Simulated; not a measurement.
# PNO: ab initio molecular dynamics, part 2 of 2

Aim: for PNO, follow short trajectories in a supercell.

DFT PBEsol, scalar-relativistic, plane waves, PAW.

## 5. The output, continued: dynamics (nvt_nose_hoover) at 450 K, volume x 1.01

The log, continued, cut to the lines that bear on the results:

```text
[... from here on, the SCF cycles and remarks between the steps are left out ...]
md step     3: t =    12.00 fs  T =   239.1 K  F+E_penalty+E_count = -10082.26758052 eV  E_kin = 0.525333 eV  conserved = -10081.74407404 eV  P_inst = -0.1486 GPa  (8 SCF iters)
[...]
md step    14: t =    56.00 fs  T =   257.5 K  F+E_penalty+E_count = -10082.20947395 eV  E_kin = 0.565828 eV  conserved = -10081.71996735 eV  P_inst = 2.2932 GPa  (7 SCF iters)
[...]
md step    25: t =   100.00 fs  T =   277.4 K  F+E_penalty+E_count = -10082.08889663 eV  E_kin = 0.609528 eV  conserved = -10081.71148545 eV  P_inst = -3.3519 GPa  (7 SCF iters)
[...]
md step    36: t =   144.00 fs  T =   321.8 K  F+E_penalty+E_count = -10082.05524029 eV  E_kin = 0.707239 eV  conserved = -10081.72461516 eV  P_inst = 4.2369 GPa  (8 SCF iters)
[...]
Free energy (F): -10082.153418 eV
[...]
E sigma→0 (E₀):  -10082.153418 eV
Fermi energy:    6.926046 eV
[...]
--- Forces (eV/Å), atoms counted from 1 ---
  atom   1  P      0.86057482    -0.25075629     0.50112263
  atom   2  P     -0.34526883    -0.65170150    -0.53306874
  atom   3  P     -0.17199438     2.37534874    -0.11151043
  atom   4  P     -0.54144173    -2.31781246    -0.34139518
  atom   5  P      1.02759515    -2.18691524     0.33948506
  atom   6  P     -2.05052570     1.88658929    -1.63847685
  atom   7  N      0.65358180    -0.94437230     0.85073638
  atom   8  N      0.09044939     1.84326113    -1.50778451
[...]
--- Stress (GPa, compression-positive) ---
        0.683917      -0.841245      -1.375412
       -0.841247       1.457271       0.545565
       -1.375411       0.545566       0.659836
  P = ⅓ Tr σ = 0.9337 GPa (9.337 kbar)
--- MD trajectory: 49 steps, t = 0.0 → 196.0 fs ---
  final state: T = 436.3 K   F+E_penalty+E_count = -10082.15341830 eV   E_kin = 0.958686 eV
  conserved energy: peak-to-peak 9.584e-2 eV (5.325e-3 eV/atom) over 196.0 fs
```

Wall time 65 s (4 threads of an x86-64 CPU, shared host); peak memory 0.65 GiB.

## 6. Along the run

Every 2 steps (energy changes from step 0; pressure with its kinetic part):

| time (fs) | T (K) | potential (meV/atom) | conserved (meV/atom) | pressure (GPa) |
| --- | --- | --- | --- | --- |
| 0.0 | 450 | 0.0 | 0.00 | 3.1 |
| 8.0 | 240 | 29.3 | 3.60 | 1.5 |
| 16.0 | 179 | 36.4 | 3.14 | -1.3 |
| 24.0 | 156 | 39.0 | 2.66 | -2.7 |
| 32.0 | 216 | 32.7 | 3.22 | -2.6 |
| 40.0 | 277 | 25.1 | 1.99 | -1.8 |
| 48.0 | 236 | 31.8 | 2.79 | 0.3 |
| 56.0 | 258 | 30.7 | 2.98 | 2.3 |
| 64.0 | 292 | 27.6 | 2.61 | 3.9 |
| 72.0 | 302 | 29.2 | 3.65 | 3.9 |
| 80.0 | 226 | 40.6 | 3.98 | 1.9 |
| 88.0 | 243 | 38.5 | 2.61 | -1.1 |
| 96.0 | 235 | 41.8 | 3.45 | -2.9 |
| 104.0 | 334 | 30.9 | 2.97 | -3.7 |
| 112.0 | 282 | 39.8 | 3.72 | -2.4 |
| 120.0 | 278 | 41.3 | 3.35 | 0.0 |
| 128.0 | 317 | 38.5 | 4.09 | 2.8 |
| 136.0 | 363 | 33.5 | 3.18 | 4.5 |
| 144.0 | 322 | 39.3 | 2.73 | 4.2 |
| 152.0 | 245 | 51.5 | 4.61 | 2.8 |
| 160.0 | 393 | 32.5 | 2.49 | -0.4 |
| 168.0 | 326 | 43.9 | 4.40 | -2.9 |
| 176.0 | 284 | 49.8 | 4.01 | -4.3 |
| 184.0 | 321 | 45.1 | 2.98 | -3.6 |
| 192.0 | 324 | 48.5 | 5.32 | -0.1 |

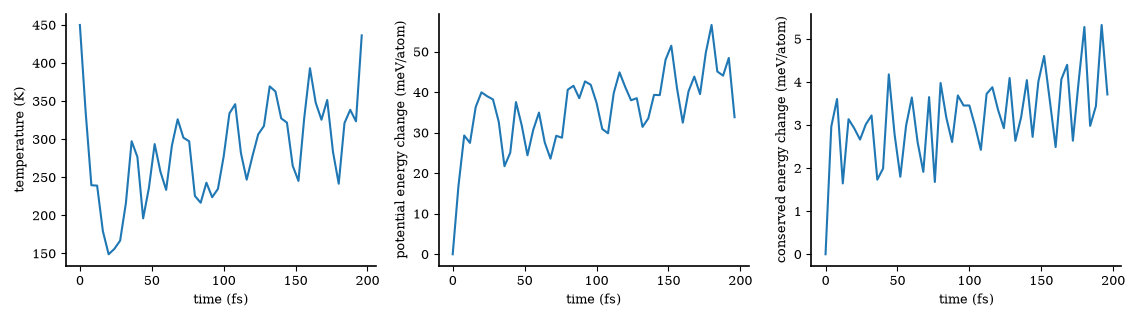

Traces against time.

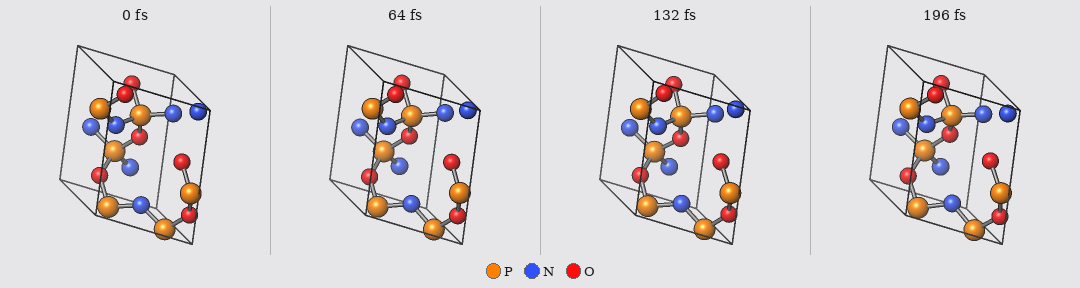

Four frames. Bonds are those of the first frame, kept until they stretch by 40 %. Each atom of the cell is drawn once.

Frames as positions (Å) and forces (eV/Å):

```xyz
18
Lattice="0.000 4.793 0.000 0.000 0.000 -7.028 -6.694 -2.397 3.514" Properties=species:S:1:pos:R:3:forces:R:3 pbc="T T T" time_fs=132.0 T_K=369
P    -2.209    1.184   -4.456   -0.296    0.401   -1.119
P    -0.002    3.591   -0.983   -1.236   -1.619    0.228
P    -4.455   -1.172   -0.977    0.280   -0.423   -0.392
P    -4.409    1.243   -2.553   -1.456    0.606    1.686
P    -2.246    3.568    0.988    0.539    0.150   -0.946
P    -0.023    1.150   -2.533    0.701    2.787    0.995
N    -3.822    0.083   -1.655    0.293    1.129   -0.961
N    -1.609    2.360   -5.314    0.527   -1.278    0.847
N    -6.110    2.287    1.634    1.326    1.132    0.028
N    -2.827   -0.072   -5.175   -0.519    0.794    0.134
N    -0.703    2.388   -1.739    1.296   -1.649   -0.521
N    -5.089    2.527   -1.886    0.302   -1.320   -0.178
O    -3.296    1.858   -3.478    0.570   -0.359   -0.859
O    -1.138    4.157   -0.036   -0.487    0.650    0.732
O    -5.602   -0.660   -0.047   -1.057    0.594    1.431
O    -3.344    2.965   -0.008   -0.459    0.302   -0.027
O    -1.137    0.618   -3.450   -1.115   -0.875   -1.279
O    -5.576    0.702   -3.505    0.792   -1.022    0.201
18
Lattice="0.000 4.793 0.000 0.000 0.000 -7.028 -6.694 -2.397 3.514" Properties=species:S:1:pos:R:3:forces:R:3 pbc="T T T" time_fs=196.0 T_K=436
P    -2.257    1.190   -4.496    0.861   -0.251    0.501
P     0.040    3.586   -0.961   -0.345   -0.652   -0.533
P    -4.469   -1.207   -0.971   -0.172    2.375   -0.112
P    -4.460    1.251   -2.524   -0.541   -2.318   -0.341
P    -2.243    3.614    0.935    1.028   -2.187    0.339
P     0.034    1.174   -2.481   -2.051    1.887   -1.638
N    -3.878    0.029   -1.761    0.654   -0.944    0.851
N    -1.638    2.395   -5.235    0.090    1.843   -1.508
N    -5.975    2.409    1.769    0.027   -1.763    1.244
N    -2.849    0.002   -5.320   -1.007    0.468    0.295
N    -0.718    2.423   -1.776    1.448   -0.394    0.232
N    -5.073    2.408   -1.746   -1.547    0.442   -0.078
O    -3.455    1.789   -3.591    1.330    0.196   -0.310
O    -1.050    4.219    0.013   -1.024   -0.071    0.311
O    -5.570   -0.605    0.051    0.606    0.159   -0.449
O    -3.364    2.940   -0.062    1.667    0.500    1.217
O    -1.064    0.570   -3.570   -0.555    0.399    0.719
O    -5.593    0.561   -3.453   -0.468    0.311   -0.739
```

Pair distribution functions g(r) over the second half, up to half the cell's height:

| r (Å) | N-P | O-P |
| --- | --- | --- |
| 1.35 | 0.0 | 0.0 |
| 1.45 | 0.1 | 0.0 |
| 1.55 | 18.4 | 8.5 |
| 1.65 | 5.6 | 14.5 |
| 1.75 | 0.0 | 0.0 |
| 1.85 | 0.0 | 0.0 |
| 1.95 | 0.0 | 0.0 |
| 2.05 | 0.0 | 0.0 |
| 2.15 | 0.0 | 0.0 |

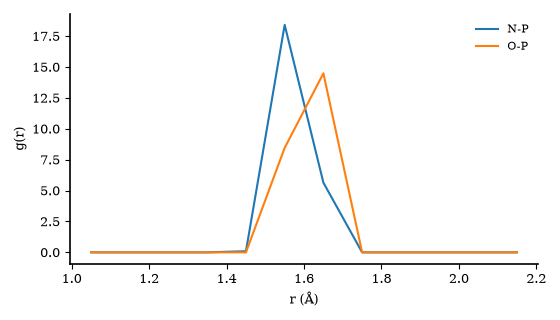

Pair distribution functions, second half of the run.

## 7. A check of the last frame with more k-points

Contents of input.yaml:

```yaml
crystal:
  lattice:
    - [0.0, 4.7930017074, 0.0]
    - [0.0, 0.0, -7.0276367477]
    - [-6.693519117, -2.3965008537, 3.5138183739]
  atoms:
    - { symbol: P, position: [0.4168956318, 0.8082978016, 0.3371977387] }
    - { symbol: P, position: [0.7451334002, 0.1338228117, 0.9940669226] }
    - { symbol: P, position: [0.0819823159, 0.4720727341, 0.6676886772] }
    - { symbol: P, position: [0.5941862618, 0.692360369, 0.6663432926] }
    - { symbol: P, position: [0.9215703494, 0.0344864706, 0.3351527203] }
    - { symbol: P, position: [0.2424604725, 0.3504701248, 0.994944502] }
    - { symbol: "N", position: [0.2958332489, 0.5402930485, 0.5794208821] }
    - { symbol: "N", position: [0.6220190547, 0.8673301946, 0.244732277] }
    - { symbol: "N", position: [0.948936558, 0.1946170817, 0.8925888966] }
    - { symbol: "N", position: [0.2132989005, 0.9698737782, 0.4256181923] }
    - { symbol: "N", position: [0.5591029933, 0.3063600499, 0.1073249917] }
    - { symbol: "N", position: [0.8812783492, 0.6274235154, 0.7579196369] }
    - { symbol: O, position: [0.6313926644, 0.7690479203, 0.5161273989] }
    - { symbol: O, position: [0.9588055866, 0.0766407704, 0.1569345878] }
    - { symbol: O, position: [0.2898033256, 0.4088772254, 0.8321529334] }
    - { symbol: O, position: [0.8646942119, 0.2601462356, 0.5025394378] }
    - { symbol: O, position: [0.1983252159, 0.5874426639, 0.1589005964] }
    - { symbol: O, position: [0.5347442524, 0.909117698, 0.8356044485] }
basis:
  ecutwfc: 420
kpoints:
  mp_grid: { grid: [6, 6, 6] }
hamiltonian:
  xc: pbesol
scf:
  occupations: { method: fermi_dirac, width: 0.0388 }
output:
  forces: true
  stress: true
  eigenvalues: true
  populations: true
```

On the command line:

```sh
$ dft run input.yaml --threads 4 --pin off --max-ram 5120MiB --backend cpu --events-out ev --progress --plain --runs-dir out
```

Standard output, cut to the lines that bear on the results:

```text
Warning: RAYON_NUM_THREADS=4 ignored (pool sized by the plan → 4); use --threads N
[...]
Pseudopotentials: kind: paw
Pseudopotential: P, paw, valence charge 5, recommended cutoff 420 eV (normal), P.paw
Pseudopotential: N, paw, valence charge 5, recommended cutoff 420 eV (normal), N.paw
Pseudopotential: O, paw, valence charge 6, recommended cutoff 420 eV (normal), O.paw
Functional definition: PBEsol
[...]
Crystal: 18 atoms, lattice volume = 225.461 Å³
Basis set: ecut = 420 eV, 4401 PW (Γ), exchange–correlation on 72×96×108 points (8 copies of the dense FFT grid, shifted against one another)
Bands: 66, of which v1, the nominal top of the filled ones, is band 48 counted from 1 (47 counted from 0)
Symmetry: 1 space group operations
Space group: P1 (ITA 1), of the structure as read, at distance tolerance 6.1e-5 Å
k-points: 112 of 216 (time reversal used)
[...]
  atom   5  P      1.02957537    -2.19462129     0.34339791
  atom   6  P     -2.05042195     1.88794325    -1.62761815
  atom   7  N      0.61921499    -0.94237706     0.84961676
  atom   8  N      0.05224927     1.84928231    -1.52056846
[...]
--- Stress (GPa, compression-positive) ---
        0.584311      -0.842014      -1.385550
       -0.842017       1.476688       0.552055
       -1.385549       0.552055       0.702595
  P = ⅓ Tr σ = 0.9212 GPa (9.212 kbar)
--- Band table (eV; the first three rows and the last of 112) ---
[...]
--- Löwdin populations: 18 sites ---
  site symbol       q [e]
     0      P      2.9659
     1      P      3.0012
     2      P      2.9497
     3      P      2.9384
     4      P      2.9875
     5      P      3.0060
     6      N      5.9962
     7      N      5.9750
     8      N      5.9550
     9      N      5.9785
    10      N      5.9452
    11      N      5.9838
    12      O      6.7079
    13      O      6.7087
    14      O      6.7171
    15      O      6.6992
    16      O      6.7153
    17      O      6.7140
  spilling = 0.021412 (of n_electrons = 96.000000)
```

Run time: 38 s. Hardware: 4 threads of an x86-64 CPU, shared host; peak memory 1.4 GiB.

By site:

| atom | Löwdin electrons |
| --- | --- |
| P1 | 2.97 |
| P2 | 3.00 |
| P3 | 2.95 |
| P4 | 2.94 |
| P5 | 2.99 |
| P6 | 3.01 |
| N7 | 6.00 |
| N8 | 5.98 |
| N9 | 5.96 |
| N10 | 5.98 |
| N11 | 5.95 |
| N12 | 5.98 |
| O13 | 6.71 |
| O14 | 6.71 |
| O15 | 6.72 |
| O16 | 6.70 |
| O17 | 6.72 |
| O18 | 6.71 |

The Löwdin counts miss 2.06 of the 96 electrons, which the atomic orbitals do not span, so they are no charges.

Against the trajectory's mesh the free energy moves by -2.0 meV/atom and the forces by up to 0.041 eV/Å.

## 8. Outcome

The summary covers parts 1 to 2.

| quantity | value |
| --- | --- |
| mean temperature, second half (450 K run) | 319 K, spread 46 K |
| mean pressure, second half (450 K run) | -0.3 GPa |
| mean potential energy above the perfect cell (450 K run) | 38 meV/atom |
| mean square move, first to last frame (450 K run) | N 0.00, O 0.01, P 0.00 Å² |
| largest change of the conserved energy (450 K run) | 5.32 meV/atom |

Over the second half of the 450 K run the temperature averages 319 K, with a standard deviation of 46 K. The conserved energy moves by 5.32 meV/atom, 9.2 % of the kinetic energy at the starting temperature. Among the stored frames no atom gets farther than 0.2 Å from its first place (drift of the whole removed), against a shortest distance of 1.56 Å, so within this short run the atoms stay near their sites. The time step is on the long side for these atoms. The coarse mesh of the trajectory leaves force errors of up to 0.04 eV/Å.
